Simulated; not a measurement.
**FeH+ (triplet): correlated methods under varied settings**

What do other methods and options give for FeH+ (triplet) at this geometry, and how long do they take?

Method: the settings change from run to run; program: unnamed code, Gaussian basis.

12 further runs of the same task are left out: 4 for a known fault of the program, 2 that didn't finish, 6 set aside as unsound or not needed. Runs told in other sessions of the task aren't counted.

### 1 The geometry

The geometry is a PBE0/def2-TZVP stationary point (not a proven minimum) of the parent state, kept for this charge and spin.

2 atoms, charge 1, spin multiplicity 3.

Atoms are counted from 1 here; the program's logs count them from 0.

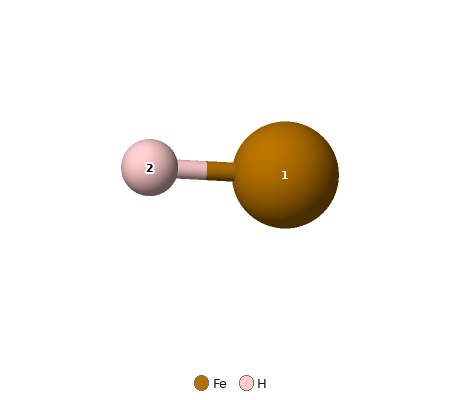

The geometry (iron orange, hydrogen pink); atoms are numbered from 1 in the order of the file.

### 2 BCCD(T)/def2-SVP

File in.yaml:

```yaml
crystal:
  periodic: [false, false, false]
  atoms:
    - {symbol: Fe, position_ang: [0.000000, 0.000000, 0.000000]}
    - {symbol: H, position_ang: [0.000000, 0.000000, 1.458200]}
basis:
  gaussian: {orbitals: def2-SVP}
total_charge: 1
magnetization: {spin_polarized: false, initial_magnetization: 2}
hamiltonian: {xc: {name: PBE0}}
correlation: {method: bccd_t, electrons: valence}
scf: {lower_state_search: off}
output: {forces: true}
```

Started as:

```sh
dft run in.yaml --threads 1 --pin off --events-out ev --progress --plain --max-ram 2393MiB
```

Log, shortened:

```text
Functional definition: PBE0
  name "PBE0"
  cite "Adamo & Barone, J. Chem. Phys. 110, 6158 (1999) doi:10.1063/1.478522"
  cite "Perdew, Burke & Ernzerhof, Phys. Rev. Lett. 77, 3865 (1996) doi:10.1103/PhysRevLett.77.3865"
  parent pbe
[...]
386 factors; integrals over basis functions are off by at most 1.1e-3 eV
[...]
mean field -34381.90408595 eV, -1263.5116702671 hartree, gradient 1.0e-6 eV, S^2 2.000000; 0 other end points of the search recorded, 0 dependent functions left out
5 core orbitals not correlated: weight in the atoms' cores, before any rotation towards them, 1.000 or more for the frozen orbitals, at most 0.000 for the correlated occupied ones
reference -34352.22677038 eV, -1262.4210490357 hartree; 9, 7 occupied and 22, 24 virtual orbitals, 386 factors
second order -8.72844208 eV of doubles, -0.43769268 eV of singles
cycle   1  -8.47236477 eV  change    6.9e-1 eV  update   1.0e-1
[...]
cycle  13  -8.94290986 eV  change   -2.7e-8 eV  update   1.6e-7
perturbative correction -0.30575183 eV, -0.0112361724 hartree
[...]
Total energy: -34361.47543207 eV, -1262.7609310839 hartree
Atom 0 at     0.000000     0.000000     0.000000 Å, force     0.000000     0.000000    -0.327665 eV/Å
Atom 1 at     0.000000     0.000000     1.458200 Å, force    -0.000000    -0.000000     0.327665 eV/Å
Dipole moment:    -0.000000    -0.000000    -0.441363 e Å
Checks for a lower state left out: starts, cluster_reference, orbital_swaps, neighbouring_geometries, increment
```

Wall time 12 s (1 thread of AMD EPYC 7B13, shared host).

From the report: correlation -9.2487 eV; largest double amplitude 0.08.

### 3 MRCISD+Q(8,7)/def2-SVP

File in.yaml:

```yaml
crystal:
  periodic: [false, false, false]
  atoms:
    - {symbol: Fe, position_ang: [0.000000, 0.000000, 0.000000]}
    - {symbol: H, position_ang: [0.000000, 0.000000, 1.458200]}
basis:
  gaussian: {orbitals: def2-SVP, point_charges: [{charge: -0.50, position_ang: [3.393, 0.645, 0.433]}]}
total_charge: 1
magnetization: {spin_polarized: false, initial_magnetization: 2}
correlation: {method: fic_mrcisd_q, electrons: outside_noble_gas, active_space: {window: {electrons: 8, orbitals: 7}, states: [{multiplicity: 3, weights: [1, 1, 0.5]}], root: 0}}
```

Same command.

Log, shortened:

```text
Functional definition: HF
  name "HF"
  cite "Fock, Z. Phys. 61, 126 (1930) doi:10.1007/BF01340294"
  parent pbe
[...]
621 factors; integrals over basis functions are off by at most 2.4e-7 eV
[...]
mean field -34355.03540417 eV, -1262.5242644237 hartree, gradient 9.6e-6 eV, S^2 2.000000; 14 other end points of the search recorded, 0 dependent functions left out
reference -34355.03540417 eV, -1262.5242644237 hartree; 14, 12 occupied and 22, 24 virtual orbitals, 621 factors
state -34356.17785449 eV, -1262.5662486986 hartree
state -34356.00761125 eV, -1262.5599923752 hartree
state -34355.96700057 eV, -1262.5584999601 hartree
contracted CI cycle   1: correlation 0.00000000 eV, 0.0000000000 hartree, residual 2.25e1 eV
contracted CI cycle   2: correlation -3.37865543 eV, -0.1241632969 hartree, residual 2.87e0 eV
[...]
contracted CI cycle   2: correlation -3.39040041 eV, -0.1245949170 hartree, residual 2.87e0 eV
contracted CI cycle   3: correlation -3.49025523 eV, -0.1282645138 hartree, residual 7.53e-1 eV
contracted CI cycle   4: correlation -3.49887460 eV, -0.1285812700 hartree, residual 2.53e-1 eV
contracted CI cycle   5: correlation -3.50012240 eV, -0.1286271256 hartree, residual 1.33e-1 eV
contracted CI cycle   6: correlation -3.50041160 eV, -0.1286377537 hartree, residual 4.98e-2 eV
contracted CI cycle   7: correlation -3.50045223 eV, -0.1286392469 hartree, residual 1.83e-2 eV
contracted CI cycle   8: correlation -3.50045752 eV, -0.1286394410 hartree, residual 6.47e-3 eV
contracted CI cycle   9: correlation -3.50045820 eV, -0.1286394661 hartree, residual 2.54e-3 eV
contracted CI cycle  10: correlation -3.50045831 eV, -0.1286394702 hartree, residual 1.09e-3 eV
state -34355.96700057 eV, -1262.5584999601 hartree; corrected -34359.60991288 eV, -1262.6923745183 hartree
Total energy: -34359.80307964 eV, -1262.6994732658 hartree
```

Wall time 15 s (1 thread of AMD EPYC 7B13, shared host).

From the report: 1,225 determinants; active occupations (of the averaged states) 1.90, 1.88, 1.43, 1.43, 1.24, 0.11, 0.01.

### 4 CCSDT on ROHF/def2-SVPD

File in.yaml:

```yaml
crystal:
  periodic: [false, false, false]
  atoms:
    - {symbol: Fe, position_ang: [0.000000, 0.000000, 0.000000]}
    - {symbol: H, position_ang: [0.000000, 0.000000, 1.458200]}
basis:
  gaussian: {orbitals: def2-SVPD}
total_charge: 1
magnetization: {spin_polarized: false, initial_magnetization: 2}
correlation: {method: ccsdt, electrons: outside_noble_gas}
output: {forces: true}
```

The command is unchanged.

Log, shortened:

```text
Functional definition: HF
  name "HF"
  cite "Fock, Z. Phys. 61, 126 (1930) doi:10.1007/BF01340294"
  parent pbe
[...]
697 factors; integrals over basis functions are off by at most 1.9e-7 eV
[...]
mean field -34353.00696783 eV, -1262.4497207632 hartree, gradient 3.1e-6 eV, S^2 2.000000; 36 other end points of the search recorded, 0 dependent functions left out
[...]
determinant -34353.00696783 eV, -1262.4497207632 hartree, with singles and doubles -34357.77686535 eV, -1262.6250112641 hartree
determinant -34352.88541274 eV, -1262.4452536960 hartree, with singles and doubles -34357.72953134 eV, -1262.6232717712 hartree
determinant -34352.72120021 eV, -1262.4392189971 hartree, with singles and doubles -34357.52270522 eV, -1262.6156710515 hartree
determinant -34352.72120021 eV, -1262.4392189969 hartree, with singles and doubles -34357.52270265 eV, -1262.6156709572 hartree
[...]
determinant -34352.61004492 eV, -1262.4351341155 hartree, with singles and doubles -34357.42804250 eV, -1262.6121922606 hartree
[...]
unrestricted determinant -34353.68835202 eV, -1262.4747611703 hartree, S^2 2.8528
9 core orbitals not correlated: weight in the atoms' cores, before any rotation towards them, 1.000 or more for the frozen orbitals, at most 0.000 for the correlated occupied ones
reference -34353.00696783 eV, -1262.4497207632 hartree; 5, 3 occupied and 28, 30 virtual orbitals, 697 factors
second order -3.82295212 eV of doubles, -0.01944940 eV of singles
cycle   1  -3.99311163 eV  change   -1.5e-1 eV  update   1.0e-1
[...]
cycle  77  -5.02583529 eV  change   -1.5e-8 eV  update   2.0e-7
[...]
the multipliers restart with 30 DIIS vectors
Total energy: -34358.03280312 eV, -1262.6344168036 hartree
Atom 0 at     0.000000     0.000000     0.000000 Å, force     0.000001    -0.000000    -0.354852 eV/Å
Atom 1 at     0.000000     0.000000     1.458200 Å, force    -0.000001     0.000000     0.354852 eV/Å
Dipole moment:     0.000000     0.000000    -0.428088 e Å
```

It took 7 min on 1 thread of AMD EPYC 7B13, shared host; peak memory 0.54 GiB.

From the report: correlation -5.0258 eV; T1 0.117; largest double amplitude 0.24.

### 5 All runs side by side

```tsv
level	correlated	functions	energy (eV)	time
BCCD(T)/def2-SVP (on PBE0 orbitals)	valence	36	-34361.4754	12 s
MRCISD+Q(8,7)/def2-SVP (lowest root of an average, beside a point charge)	outside noble gas	36	-34359.8031	15 s
CCSDT on ROHF/def2-SVPD	outside noble gas	42	-34358.0328	7 min
```

### 6 Results

| quantity | value |
| --- | --- |
| runs | 3 |
| quickest | BCCD(T)/def2-SVP (on PBE0 orbitals), 12 s |
| slowest | CCSDT on ROHF/def2-SVPD, 7 min |

**Reading.** Total energies in different bases, with other cores or another treatment of relativity can't be set against each other. CCSDT on ROHF/def2-SVPD took 35 times as long as BCCD(T)/def2-SVP (on PBE0 orbitals); the jobs differ in more than the method.
